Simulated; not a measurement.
# Magnetic state of GdIn from several starts

Aim: find out whether GdIn carries moments, and which collinear order costs least.

Method: PBEsol with U = 6 eV on Gd f; plane-wave spin-polarised DFT, collinear, default PAW files, self-consistent single point.

### 1. Starting point

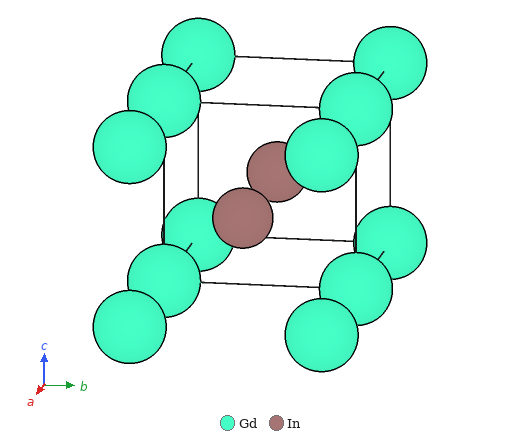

The starting structure, seen slightly off an axis (gadolinium teal, indium brown). 2×1×1 cells are drawn. Some periodic images of atoms are drawn too.

### 2. Order 1, typed as ferro +

The first start has every moment pointing the same way.

Contents of input.yaml:

```yaml
crystal:
  lattice:
    - [3.83, 0.0, 0.0]
    - [0.0, 3.83, 0.0]
    - [0.0, 0.0, 3.64]
  atoms:
    - { symbol: Gd, position: [0.0, 0.0, 0.0], spin: 7.0 }
    - { symbol: In, position: [0.5, 0.5, 0.5] }
magnetization:
  spin_polarized: true
kpoints:
  mp_grid: { grid: [10, 10, 12] }
hamiltonian:
  xc: pbesol
  hubbard:
    sites: [{ species: Gd, l: f, u_eff: 6.0 }]
    projectors: ortho-atomic
scf:
  occupations: { method: fermi_dirac, width: 0.1 }
  lower_state_search: "off"
checkpoint:
  write: ground.run
  compress: false
  write_wavefunctions: false
  write_every: 100000
output:
  write_density: true
  write_potential: true
  elf: true
  volumetric_format: npy
```

On the command line:

```bash
$ dft run input.yaml --threads 4 --pin off --max-ram 8192MiB --backend cpu --events-out ev --progress --plain --runs-dir out
```

Numbers of over 12 decimals in the logs are rounded to 6 here.

The program printed:

```text
Engine: dft, aarch64-unknown-linux-gnu
Pseudopotentials: kind: paw
Pseudopotential: Gd, paw, valence charge 18, recommended cutoff 420 eV (normal), Gd.paw
Pseudopotential: In, paw, valence charge 13, recommended cutoff 420 eV (normal), In.paw
Functional definition: PBEsol
  exchange = pbesol_x
  correlation = pbesol_c
Crystal: 2 atoms, lattice volume = 53.395 Å³
Basis set: ecut = 420 eV, 1029 PW (Γ)
Bands: 23, of which v1, the nominal top of the filled ones, is band 16 counted from 1 (15 counted from 0)
Symmetry: 16 space group operations
Space group: P4/mmm (ITA 123), of the structure as read, at distance tolerance 3.8e-5 Å
Magnetic group: BNS 123.339 (UNI 999), of the structure as read, at distance tolerance 3.8e-5 Å
k-points: 147 of 1200
Non-local potential: Gd, projectors of the file, l = 0: 3, l = 1: 2, l = 2: 2, l = 3: 3
Non-local potential: In, projectors of the file, l = 0: 2, l = 1: 2, l = 2: 2, l = 3: 2
PAW form: soft (Blöchl's): semilocal exchange-correlation on the pseudo side does not see the compensation charge
PAW frozen core: Gd, regenerated for the run's functional, and the local potential with it (the file was generated under x = pbe(κ = 0.804, μ = 0.219515), c = pbe(β = 0.066725))
PAW frozen core: In, regenerated for the run's functional, and the local potential with it (the file was generated under x = pbe(κ = 0.804, μ = 0.219515), c = pbe(β = 0.066725))
PAW one-centre angular grid: Gd, 590 points (default); XC on 64 Gauss nodes
PAW one-centre angular grid: In, 590 points (default); XC on 64 Gauss nodes
Initial density: superposition of atomic densities (chi_scale 0.1, normalization cell)
Starting moments: Σ|m| = 7 μB on 1 of 2 sites
Initial wavefunctions: pseudopotential atomic-orbital guess
Functional: x = pbesol(κ = 0.804, μ = 0.123457), c = pbesol(β = 0.046)
SCF iter   1: F=—  HF=-14751.929890 eV  |F-HF|=—  |Δ(HF+E_count)|=         —  Δρ=2.37e-1 (↑1.86e-1 ↓2.37e-1)  dr2=1.54e0  dr2_m=2.18e1  M=7.760 μB ∫|m|=7.790 μB  β_m=1.00  ethr=3.10e-3  ⟨swp⟩=5.2  Hψ=26397  notcnv=0
preconditioner: auto → Kerker (q_TF=auto, 2.492 Å⁻¹)  [metal: Δε(μ)=0.015 eV  Ē_g=13.953 eV  σ=0.100 eV  W_gap=0.04  n_scr=18 (ndim 8)  ℏωp=27.4 eV  f_vac=0.000  D(μ)=1.64/eV (n_scr^D=10)]
spin=Collinear: Kerker preconditioning applied to the charge; magnetization (m = ρ↑ − ρ↓) channel mixes plain (no charge-response kernel on spin).
SCF iter   2: F=—  HF=-14747.903892 eV  |F-HF|=—  |Δ(HF+E_count)|=    4.03e0  Δρ=3.31e-2 (↑9.73e-3 ↓3.31e-2)  dr2=6.49e-1  dr2_m=1.39e-1  M=7.525 μB ∫|m|=7.599 μB  β_m=0.30  ethr=3.10e-3  ⟨swp⟩=2.6  Hψ=16788  notcnv=0  defer=215
SCF iter   3: F=—  HF=-14751.444560 eV  |F-HF|=—  |Δ(HF+E_count)|=    3.54e0  Δρ=1.66e-2 (↑1.57e-2 ↓1.66e-2)  dr2=4.97e-2  dr2_m=1.16e-1  M=7.507 μB ∫|m|=7.582 μB  β_m=0.30  ethr=2.09e-3  ⟨swp⟩=2.7  Hψ=14154  notcnv=0  defer=215
SCF iter   4: F=—  HF=-14752.924437 eV  |F-HF|=—  |Δ(HF+E_count)|=    1.48e0  Δρ=1.14e-2 (↑1.14e-2 ↓1.01e-2)  dr2=1.01e-2  dr2_m=5.47e-2  M=7.482 μB ∫|m|=7.557 μB  β_m=0.30  ethr=1.60e-4  ⟨swp⟩=2.9  Hψ=15878  notcnv=0  defer=204
SCF iter   5: F=—  HF=-14753.626838 eV  |F-HF|=—  |Δ(HF+E_count)|=   7.02e-1  Δρ=1.00e-2 (↑1.00e-2 ↓5.79e-3)  dr2=5.52e-3  dr2_m=3.02e-2  M=7.466 μB ∫|m|=7.542 μB  β_m=1.00  ethr=3.25e-5  ⟨swp⟩=2.5  Hψ=13395  notcnv=0  defer=201
SCF iter   6: F=—  HF=-14753.896656 eV  |F-HF|=—  |Δ(HF+E_count)|=   2.70e-1  Δρ=2.53e-3 (↑2.53e-3 ↓9.33e-4)  dr2=2.66e-3  dr2_m=5.58e-4  M=7.416 μB ∫|m|=7.498 μB  β_m=0.30  ethr=1.78e-5  ⟨swp⟩=2.0  Hψ=13145  notcnv=0  defer=201
SCF iter   7: F=—  HF=-14754.087777 eV  |F-HF|=—  |Δ(HF+E_count)|=   1.91e-1  Δρ=1.23e-3 (↑1.23e-3 ↓7.51e-4)  dr2=5.91e-4  dr2_m=2.15e-4  M=7.405 μB ∫|m|=7.486 μB  β_m=0.30  ethr=8.58e-6  ⟨swp⟩=2.4  Hψ=13126  notcnv=0  defer=201
SCF iter   8: F=—  HF=-14754.179321 eV  |F-HF|=—  |Δ(HF+E_count)|=   9.15e-2  Δρ=6.38e-4 (↑6.38e-4 ↓5.56e-4)  dr2=3.70e-5  dr2_m=1.63e-4  M=7.399 μB ∫|m|=7.480 μB  β_m=0.30  ethr=1.91e-6  ⟨swp⟩=2.4  Hψ=13111  notcnv=0  defer=180
SCF iter   9: F=—  HF=-14754.226741 eV  |F-HF|=—  |Δ(HF+E_count)|=   4.74e-2  Δρ=5.79e-4 (↑5.79e-4 ↓5.45e-4)  dr2=1.00e-5  dr2_m=1.52e-4  M=7.394 μB ∫|m|=7.474 μB  β_m=0.30  ethr=1.19e-7  ⟨swp⟩=2.0  Hψ=13813  notcnv=0  defer=178
SCF iter  10: F=—  HF=-14754.250482 eV  |F-HF|=—  |Δ(HF+E_count)|=   2.37e-2  Δρ=6.70e-4 (↑6.70e-4 ↓4.71e-4)  dr2=3.72e-5  dr2_m=1.52e-4  M=7.389 μB ∫|m|=7.469 μB  β_m=0.30  ethr=3.24e-8  ⟨swp⟩=2.7  Hψ=15295  notcnv=0  defer=176
SCF iter  11: F=—  HF=-14754.262458 eV  |F-HF|=—  |Δ(HF+E_count)|=   1.20e-2  Δρ=4.70e-4 (↑4.32e-4 ↓4.70e-4)  dr2=1.43e-6  dr2_m=9.94e-5  M=7.386 μB ∫|m|=7.466 μB  β_m=0.30  ethr=3.24e-8  ⟨swp⟩=3.1  Hψ=13660  notcnv=0  defer=166
SCF iter  12: F=—  HF=-14754.268465 eV  |F-HF|=—  |Δ(HF+E_count)|=   6.01e-3  Δρ=4.39e-4 (↑3.22e-4 ↓4.39e-4)  dr2=1.49e-5  dr2_m=6.72e-5  M=7.383 μB ∫|m|=7.463 μB  β_m=0.30  ethr=4.61e-9  ⟨swp⟩=3.1  Hψ=15355  notcnv=0  defer=166
SCF iter  13: F=—  HF=-14754.271374 eV  |F-HF|=—  |Δ(HF+E_count)|=   2.91e-3  Δρ=3.72e-4 (↑3.72e-4 ↓3.22e-4)  dr2=1.86e-6  dr2_m=5.87e-5  M=7.380 μB ∫|m|=7.460 μB  β_m=0.30  ethr=4.61e-9  ⟨swp⟩=2.8  Hψ=15498  notcnv=0  defer=165
Mixer restart at iter 13: flushing history
spin-set hold released at iteration 13 (site moments contracting): the magnetisation degrees of freedom join the quasi-Newton model from the next iteration; the mixer history was flushed
SCF iter  14: F=—  HF=-14754.272850 eV  |F-HF|=—  |Δ(HF+E_count)|=   1.48e-3  Δρ=2.89e-4 (↑2.89e-4 ↓2.74e-4)  dr2=2.88e-7  dr2_m=3.87e-5  M=7.379 μB ∫|m|=7.458 μB  β_m=0.65  ethr=4.61e-9  ⟨swp⟩=2.4  Hψ=12616  notcnv=0  defer=163
SCF iter  15: F=—  HF=-14754.274367 eV  |F-HF|=—  |Δ(HF+E_count)|=   1.52e-3  Δρ=1.26e-4 (↑1.26e-4 ↓5.70e-5)  dr2=4.18e-6  dr2_m=3.76e-6  M=7.372 μB ∫|m|=7.452 μB  β_m=0.62  ethr=3.23e-10  ⟨swp⟩=9.4  Hψ=36307  notcnv=0
SCF iter  16: F=—  HF=-14754.274368 eV  |F-HF|=—  |Δ(HF+E_count)|=   4.27e-7  Δρ=4.71e-5 (↑4.71e-5 ↓4.21e-5)  dr2=2.07e-7  dr2_m=9.57e-7  M=7.372 μB ∫|m|=7.451 μB  β_m=0.74  ethr=9.30e-10  ⟨swp⟩=2.8  Hψ=12911  notcnv=0
SCF iter  17: F=—  HF=-14754.274370 eV  |F-HF|=—  |Δ(HF+E_count)|=   2.85e-6  Δρ=2.53e-5 (↑2.53e-5 ↓1.94e-5)  dr2=1.87e-7  dr2_m=2.26e-7  M=7.371 μB ∫|m|=7.450 μB  β_m=0.87  ethr=3.23e-10  ⟨swp⟩=4.7  Hψ=25132  notcnv=0
SCF iter  18: F=-14754.274371 eV  HF=-14754.274371 eV  |F-HF|=7.90e-8  |Δ(HF+E_count)|=   9.18e-7  Δρ=9.07e-6 (↑9.07e-6 ↓7.75e-6)  dr2=2.16e-8  dr2_m=3.27e-8  M=7.370 μB ∫|m|=7.449 μB  ethr=3.23e-10  ⟨swp⟩=1.8  Hψ=20752  notcnv=0
SCF 1 converged in 18 iterations: F = -14754.274371 eV  dr2 = 2.16e-8
  greatest PAW one-centre occupation: 0.998 electrons in one spin orbital (limit 2), on the Gd atom at site 0 (counted from 0), in its partial waves of l = 0
SCF converged after 18 iterations
Magnetization: 7.3702 μB (19.1851 up, 11.8149 down)
Absolute magnetization: 7.4483 μB (∫|ρ↑−ρ↓|, with the PAW one-centre terms)
Spin contamination: 0.0223 ħ² per cell (⟨S²⟩ above its minimum at these occupations)
Per-site moments (μB) at R_I (Å): [(7.222912, 1.345967), (-0.029691, 1.345967)]
Free energy (F): -14754.274371 eV
Harris-Foulkes:  -14754.274371 eV  (|F-HF|=7.90e-8)
Internal energy: -14754.227953 eV  (E = F + TS)
E sigma→0 (E₀):  -14754.251162 eV
Entropy (-TS):   -0.046419 eV (-23.209 meV/atom)
Fermi energy:    12.817285 eV
--- Per-component energies (eV) ---
  E_band       = -42.189540
  E_kinetic    = 649.571300
  E_local      = -3018.966390  (includes V_loc(G=0)·N_el)
  E_nonlocal   = 654.143342
  E_hartree    = 1226.197916
  E_xc         = -447.291142
  E_vxc        = -355.025094  (∫ρ·V_xc dr)
  E_hubbard    = 0.069528  (on-site DFT+U / exact-exchange correction)
  E_vhub       = -20.888798  (the Hubbard potential's part of the band-sum identity)
  E_paw        = -10427.091050  (= ΣΔE_a)
  E_vpaw       = -403.424468  (= ΣTr[D̂ρ^β])
  E_aug_tail   = 0.000025  (compensation charges beyond the density's cutoff)
  E_ewald      = -3391.758555
  E_core_change = 0.897073  (= ΣΔE_core)
  E_smearing   = -0.046419  (= −TS)
  E_closure    = 0.000000  (closes the sum)
  Σ components = -14754.274371   (vs F -14754.274371, Δ=0.00e0)
--- Band table (eV; the first three rows and the last of 294) ---
  k-point 0 ↑: bands = [... 12 lower, 4.3327, 4.3327, 4.3462, 4.3502, 4.6938, 11.9396, 12.0022, 15.6624, ... 3 higher]
  k-point 1 ↑: bands = [... 12 lower, 4.3346, 4.3346, 4.3388, 4.3502, 4.7968, 11.9561, 12.0335, 15.0990, ... 3 higher]
  k-point 2 ↑: bands = [... 12 lower, 4.3262, 4.3408, 4.3408, 4.3502, 5.0978, 11.8382, 12.1222, 14.3945, ... 3 higher]
  k-point 146 ↓: bands = [... 12 lower, 10.3694, 15.5488, 15.5488, 15.5503, 15.6209, 15.6389, 15.6389, 15.7383, ... 3 higher]
Occupation matrices written to <dir>
```

The job ended after 16 s (4 threads of Arm Neoverse V1, shared host; peak memory 0.61 GiB).

In the SCF lines HF is the Harris–Foulkes energy and dr2 the Hartree energy of the density residual, in eV; the loop may stop once dr2 is under the threshold and the program's other checks hold. Hψ counts applications of the Hamiltonian.

Site moment by atom:

```
atom  site moment (μB)
 Gd1              7.22
 In2             -0.03
```

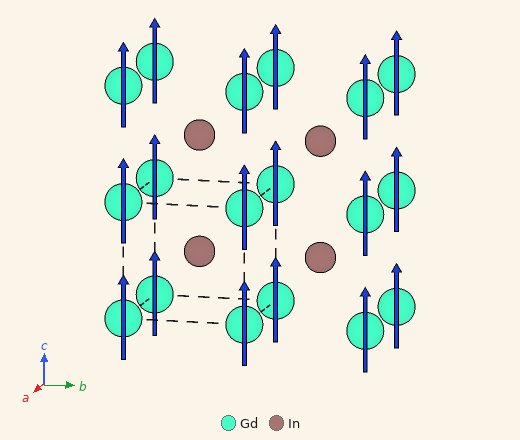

Site moment as arrows, the longest 7.22 μB. Up and down stand for the sign. Arrows give size and sign along the axis of quantisation, drawn up and down the page. 1×2×2 cells are drawn. Some periodic images of atoms are drawn too.

The run ends ferromagnetic, with moments up to 7.22 μB.

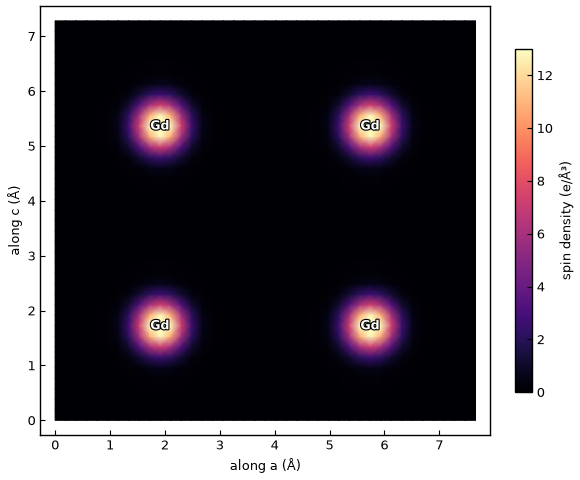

Spin density in the ac plane at fractional y = 0.000, with atoms of Gd within 0.2 Å of it. The map starts off the cell's origin, so that atoms lie inside it.

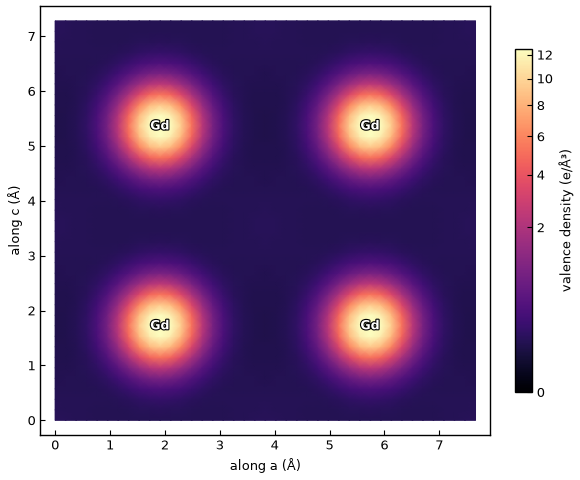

Valence density in the ac plane at fractional y = 0.000, with atoms of Gd within 0.2 Å of it. It is the smooth field of the valence electrons, not physical close to the nuclei. The map starts off the cell's origin, so that atoms lie inside it. The colour scale is stretched toward low values.

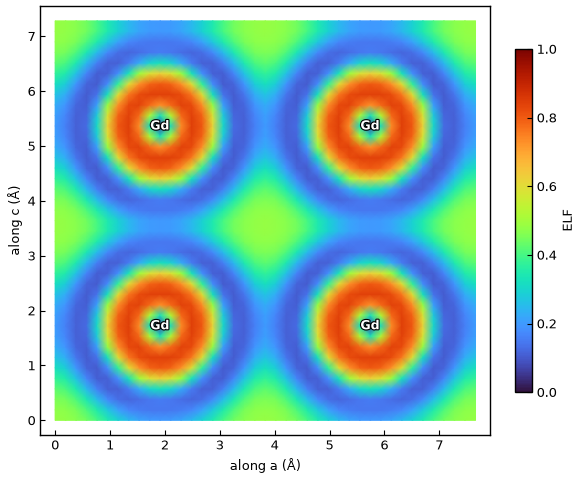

ELF in the ac plane at fractional y = 0.000, with atoms of Gd within 0.2 Å of it. It is the smooth field of the valence electrons, not physical close to the nuclei. The map starts off the cell's origin, so that atoms lie inside it.

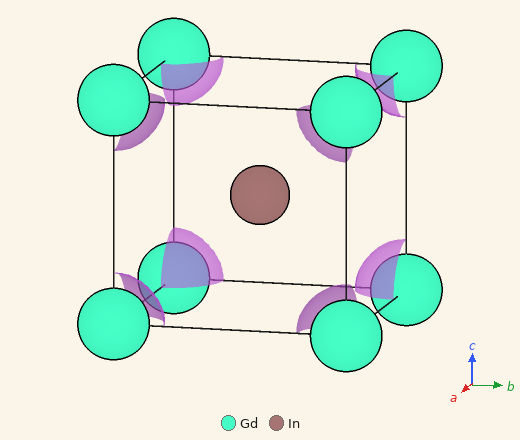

Surface of ELF = 0.76.

### 3. Run 2 (antiferro q=(1/2,1/2,1/2) +−)

Wavevectors q are in fractions of the reciprocal vectors of the first cell as typed.

Opposed moments come next.

The cell is doubled to 4 atoms to hold this order.

input.yaml, the sections that differ from step 2:

```yaml
crystal:
  lattice:
    - [7.66, 0.0, 0.0]
    - [3.83, 3.83, 0.0]
    - [3.83, 0.0, 3.64]
  atoms:
    - { symbol: Gd, position: [0.0, 0.0, 0.0], spin: 7.0 }
    - { symbol: Gd, position: [0.5, 0.0, 0.0], spin: -7.0 }
    - { symbol: In, position: [0.75, 0.5, 0.5] }
    - { symbol: In, position: [0.25, 0.5, 0.5] }
kpoints:
  mp_grid: { grid: [11, 11, 11] }
# magnetization, hamiltonian, scf, checkpoint: as in step 2
# output: removed
```

The program printed:

```text
[...]
Crystal: 4 atoms, lattice volume = 106.790 Å³
Basis set: ecut = 420 eV, 2085 PW (Γ)
Bands: 46, of which v1, the nominal top of the filled ones, is band 31 counted from 1 (30 counted from 0)
Symmetry: 16 space group operations
[...]
k-points: 126 of 1331
[...]
Starting moments: Σ|m| = 14 μB on 2 of 4 sites
Starting magnetic order: antiferromagnet; a translation exchanges its spin sublattices: spin-degenerate at every k-point
[...]
SCF iter   1: F=—  HF=-29503.973935 eV  |F-HF|=—  |Δ(HF+E_count)|=         —  Δρ=2.13e-1 (↑2.13e-1 ↓2.13e-1)  dr2=3.11e0  dr2_m=4.37e1  M=0.000 μB ∫|m|=15.037 μB  β_m=1.00  ethr=3.10e-3  ⟨swp⟩=6.0  Hψ=21413  notcnv=0  defer=45
[...]
SCF iter  12: F=-29508.525652 eV  HF=-29508.525652 eV  |F-HF|=7.59e-9  |Δ(HF+E_count)|=   2.06e-7  Δρ=2.49e-6 (↑2.49e-6 ↓2.49e-6)  dr2=3.00e-8  dr2_m=1.15e-9  M=0.000 μB ∫|m|=14.632 μB  ethr=1.61e-10  ⟨swp⟩=2.0  Hψ=16509  notcnv=0
SCF 1 converged in 12 iterations: F = -29508.525652 eV  dr2 = 3.00e-8
[...]
SCF converged after 12 iterations
Magnetization: 0.0000 μB (31.0000 up, 31.0000 down)
Absolute magnetization: 14.6359 μB (∫|ρ↑−ρ↓|, with the PAW one-centre terms)
[...]
Per-site moments (μB) at R_I (Å): [(7.166393, 1.345967), (-7.166393, 1.345967), (-4.149563114570152e-18, 1.345967), (7.515567495312448e-17, 1.345967)]
Free energy (F): -29508.525652 eV
[...]
Internal energy: -29508.449345 eV  (E = F + TS)
E sigma→0 (E₀):  -29508.487499 eV
Entropy (-TS):   -0.076306 eV (-19.077 meV/atom)
Fermi energy:    12.782199 eV
[...]
Occupation matrices written to <dir>
```

It took 15 s on 4 threads; peak memory 1.2 GiB; 57 s of CPU time.

Site moment by atom:

```
atom  site moment (μB)
 Gd1              7.17
 Gd2             -7.17
 In3              0.00
 In4              0.00
```

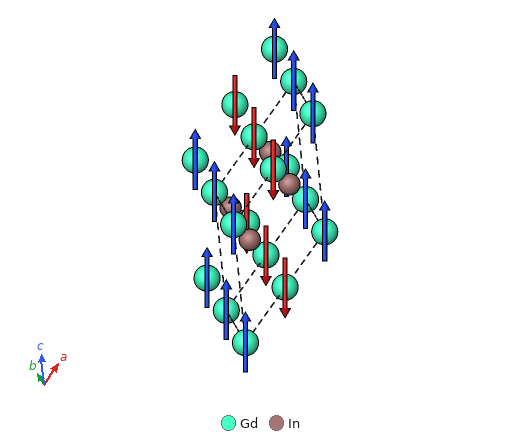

Site moment as arrows, the longest 7.17 μB. Up and down stand for the sign. Arrows give size and sign along the axis of quantisation, drawn up and down the page. The two directions have two colours. 1×2×1 cells are drawn. Some periodic images of atoms are drawn too.

The run ends antiferromagnetic, with moments up to 7.17 μB, 5.77 meV an atom above the first run in free energy.

### 4. Order 3, typed as antiferro q=(1/2,1/2,0) +−

The density is converged from the given moments; the state reached depends on that start.

This order needs a doubled cell of 4 atoms.

This run holds the same structure in another cell (c 5.284 → 3.640 Å, α 59.2 → 90.0°, β 43.5 → 90.0°).

input.yaml, the sections that differ from step 3:

```yaml
crystal:
  lattice:
    - [7.66, 0.0, 0.0]
    - [3.83, 3.83, 0.0]
    - [0.0, 0.0, 3.64]
  atoms:
    - { symbol: Gd, position: [0.0, 0.0, 0.0], spin: 7.0 }
    - { symbol: Gd, position: [0.5, 0.0, 0.0], spin: -7.0 }
    - { symbol: In, position: [0.0, 0.5, 0.5] }
    - { symbol: In, position: [0.5, 0.5, 0.5] }
kpoints:
  mp_grid: { grid: [5, 10, 12] }
# magnetization, hamiltonian, scf, checkpoint: as in step 3
```

The program printed:

```text
[...]
Crystal: 4 atoms, lattice volume = 106.790 Å³
Basis set: ecut = 420 eV, 2073 PW (Γ)
Bands: 46, of which v1, the nominal top of the filled ones, is band 31 counted from 1 (30 counted from 0)
Symmetry: 16 space group operations
[...]
k-points: 84 of 600
[...]
Starting moments: Σ|m| = 14 μB on 2 of 4 sites
[...]
Per-site moments (μB) at R_I (Å): [(7.258634, 1.345967), (-7.258634, 1.345967), (1.3105079935798141e-15, 1.345967), (-1.346759788180388e-15, 1.345967)]
Free energy (F): -29508.571982 eV
[...]
Internal energy: -29508.504614 eV  (E = F + TS)
E sigma→0 (E₀):  -29508.538298 eV
Entropy (-TS):   -0.067368 eV (-16.842 meV/atom)
Fermi energy:    12.794241 eV
[...]
Occupation matrices written to <dir>
[key lines of the parts left out:]
SCF converged after 13 iterations
Magnetization: 0.0000 μB (31.0000 up, 31.0000 down)
```

It took 12 s on 4 threads; peak memory 0.94 GiB.

Site moment by atom:

```
atom  site moment (μB)
 Gd1              7.26
 Gd2             -7.26
 In3              0.00
 In4              0.00
```

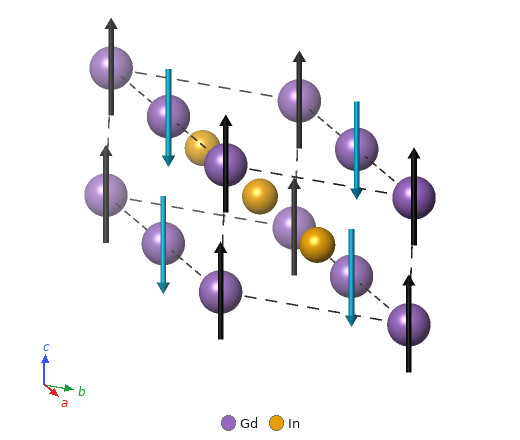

Site moment as arrows, the longest 7.26 μB. Up and down stand for the sign. Arrows give size and sign along the axis of quantisation, drawn up and down the page. The two directions have two colours. Some periodic images of atoms are drawn too.

The run ends antiferromagnetic, with moments up to 7.26 μB, 5.81 meV an atom below the first run in free energy.

[end of part 1 of 2]

[Logs and program files are shortened in this print: banners, set-up blocks, solver, clock and traceback lines can be left out without a mark of their own.]

[Logs are printed without paths, hosts, clocks, repeated set-up lines and the standing remarks that a program may print on its own settings, such as how far it seeks lower states.]

[Hosts, paths, dates, database ids (printed as entryN), source tags and the programs' standing remarks are cut or masked in the printed files.]

[Where a cell is said to come from a database of computed structures, the database is the Materials Project.]
